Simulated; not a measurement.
# AlAs: thermal expansion from first principles

AlAs in the cubic space group F4̄3m, a = 5.734 Å. Computed with PBE phonons from Quantum ESPRESSO in the quasi-harmonic approximation.

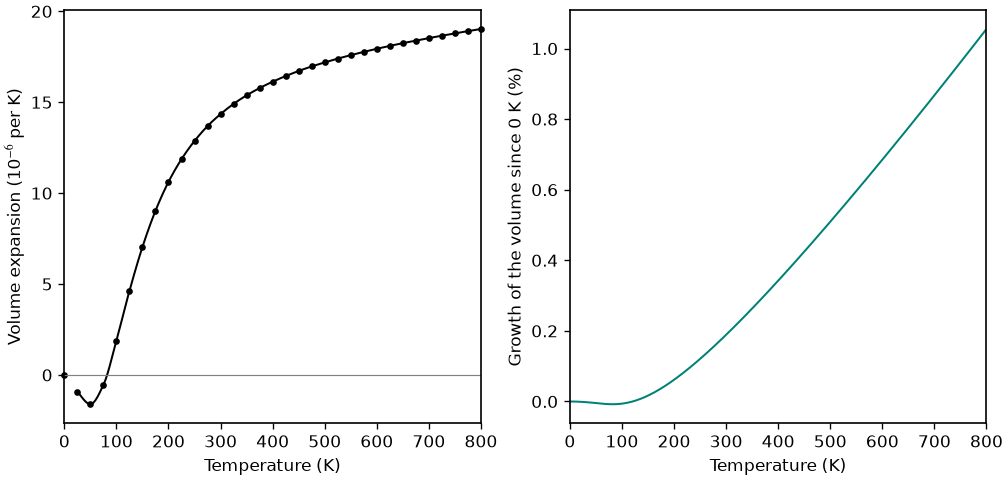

At 300 K the volume grows by 14.3 × 10⁻⁶ per kelvin, which is 4.8 × 10⁻⁶ for a length. Below about 80 K the coefficient is negative: there the crystal contracts as it warms. From 0 to 800 K the volume grows by 1.06 % in all. These are quasi-harmonic values: phonons at several volumes, no other anharmonic effects.

Measured cost of this study's runs, whether or not they are used above (PBE, AlAs, cutoff 40 Ry), on shared hosts:

| program | run | atoms | k-mesh | supercell | hardware | runs | wall time |
| --- | --- | --- | --- | --- | --- | --- | --- |
| Quantum ESPRESSO's pw.x | SCF | 2 | 6×6×6 | – | 4 MPI ranks of Intel Xeon 6975P-C (Granite Rapids) | 1 | 2.8 s |
| Quantum ESPRESSO's pw.x | cell relaxation | 2 | 8×8×8 | – | 4 MPI ranks of Intel Xeon 6975P-C (Granite Rapids) | 1 | 11 s |
| Quantum ESPRESSO's pw.x | SCF | 2 | 8×8×8 | – | 4 MPI ranks of Intel Xeon 6975P-C (Granite Rapids) | 6 | 3 to 4.1 s each |
| Quantum ESPRESSO's ph.x | phonons by linear response | 2 | 8×8×8 | – | 4 MPI ranks of Intel Xeon 6975P-C (Granite Rapids) | 6 | 20 to 22 s each |
| Quantum ESPRESSO's pw.x | SCF | 54 in the unit cell | 2×2×2 | 3×3×3 | 2 MPI ranks of Intel Xeon 6975P-C (Granite Rapids) | 7 | 16 to 19 min each |

Each time is that of one step. Some steps read the files of earlier runs, which need not all be listed here.

[This study's Quantum ESPRESSO runs used version 7.5.]
